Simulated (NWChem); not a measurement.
# CsBr (SMILES [Br][Cs]): HF/SBKJC-VDZ (core potential)

Wanted: a structure relaxation of CsBr. 

Program for the calculation: NWChem 7.3.0.

1 further run of the same task is left out (set aside as unsound or not needed).

**What was measured.**

From Huber and Herzberg, Constants of Diatomic Molecules, for the gas: bond length 3.07225 Å.

The runs below are set against these values where they give the same quantity.

## 1. The molecule

The species is CsBr (2 atoms), meant as a singlet with charge 0. SMILES: `[Br][Cs]`. The bond length is the measured one. The run starts from this shape.

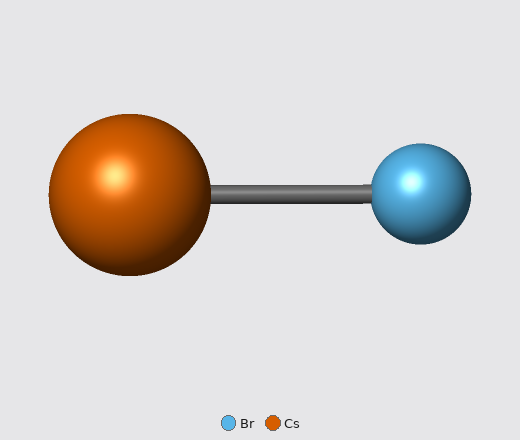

Viewed from a chosen angle; bromine blue, caesium orange.

## 2. A structure relaxation at HF/SBKJC-VDZ (core potential)

Input file a.nw:

```
echo
start a
title "BrCs optimise"
memory stack 880 mb heap 220 mb global 1100 mb

geometry
   Br       0.000000       0.000000       0.000000
   Cs       0.000000       0.000000       3.072251
end

basis spherical bse
   * library SBKJC-VDZ
end

ecp bse
   Br library SBKJC-VDZ
   Cs library SBKJC-VDZ
end

scf
   thresh 1e-08
   maxiter 80
   print low
end

driver
   tight
   maxiter 40
end

task scf optimize
```

The run is started by

```bash
$ nwchem a.nw > a.out
```

Log:

```text
[...]
 Group name             C4v
[...]
  functions       =    16
[...]
  wavefunction    = RHF
[...]
         Total SCF energy =    -13.352831078063
[...]
@    0     -13.35283108  0.0D+00  0.01626  0.01626  0.00000  0.00000      0.2
[...]
         Total SCF energy =    -13.353148513299
[...]
@    1     -13.35400196 -1.2D-03  0.01299  0.01299  0.02314  0.04009      0.4
[...]
@    3     -13.35648289 -2.5D-05  0.00001  0.00001  0.01279  0.02215      0.8
[...]
         Total SCF energy =    -13.356482889880
[...]
         Total SCF energy =    -13.356482889880
[...]
@    4     -13.35648289 -4.3D-09  0.00000  0.00000  0.00017  0.00029      0.9
[...]
         Total SCF energy =    -13.356482889753
      One-electron energy =    -25.557884126978
      Two-electron energy =     11.090292096142
 Nuclear repulsion energy =      1.111109141084
        Time for solution =      0.0s
 Line search:
[...]
         Total SCF energy =    -13.356482889753
[...]
                         RHF ENERGY GRADIENTS
    atom               coordinates                        gradient
                 x          y          z           x          y          z
   1 Br      0.000000   0.000000  -3.795085    0.000000   0.000000   0.000000
   2 Cs      0.000000   0.000000   2.504926    0.000000   0.000000  -0.000000
[...]
@    5     -13.35648289  1.3D-10  0.00000  0.00000  0.00000  0.00001      0.9
[...]
      Optimization converged
[...]
@    5     -13.35648289  1.3D-10  0.00000  0.00000  0.00000  0.00001      0.9
[...]
```

Wall time 1.4 s (1 thread of AMD EPYC 9R45 (Zen 5), shared host); peak memory 0.1 GiB.

The path in brief:

```csv
step,energy from the first frame kept (eV)
0,0.0000
1,-0.0319
2,-0.0987
3,-0.0994
4,-0.0994
5,-0.0994
```

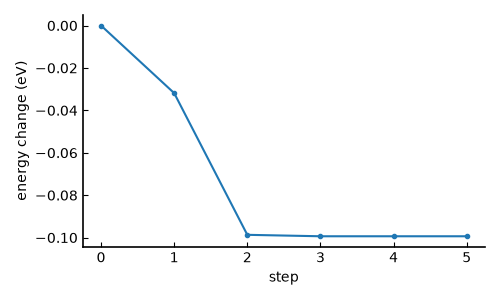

Energy along the run.

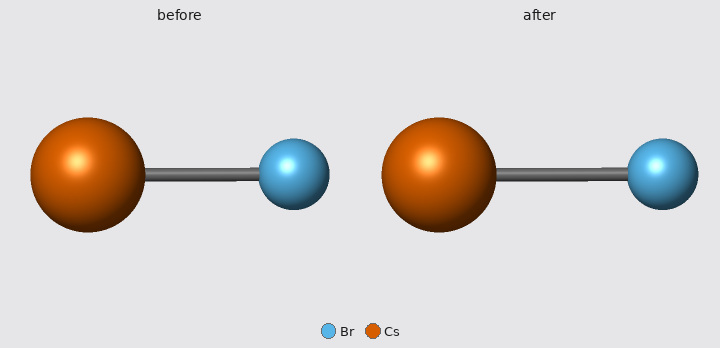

Before and after, at one scale.

After the run. Bond lengths: Br1–Cs2 3.334 Å.

## 3. Outcome

Level: HF/SBKJC-VDZ (core potential).

| quantity | value |
| --- | --- |
| total energy at the end | -13.35648 Eh |
| bond length | 3.334 Å |

What this shows: At the final geometry: Bond lengths: Br1–Cs2 3.334 Å. The optimisation took 6 steps and changed the energy by -0.099 eV. Experiment gives 3.072 Å for the bond length (Huber and Herzberg, Constants of Diatomic Molecules), so the computed value is 0.262 Å (9 %) too high.
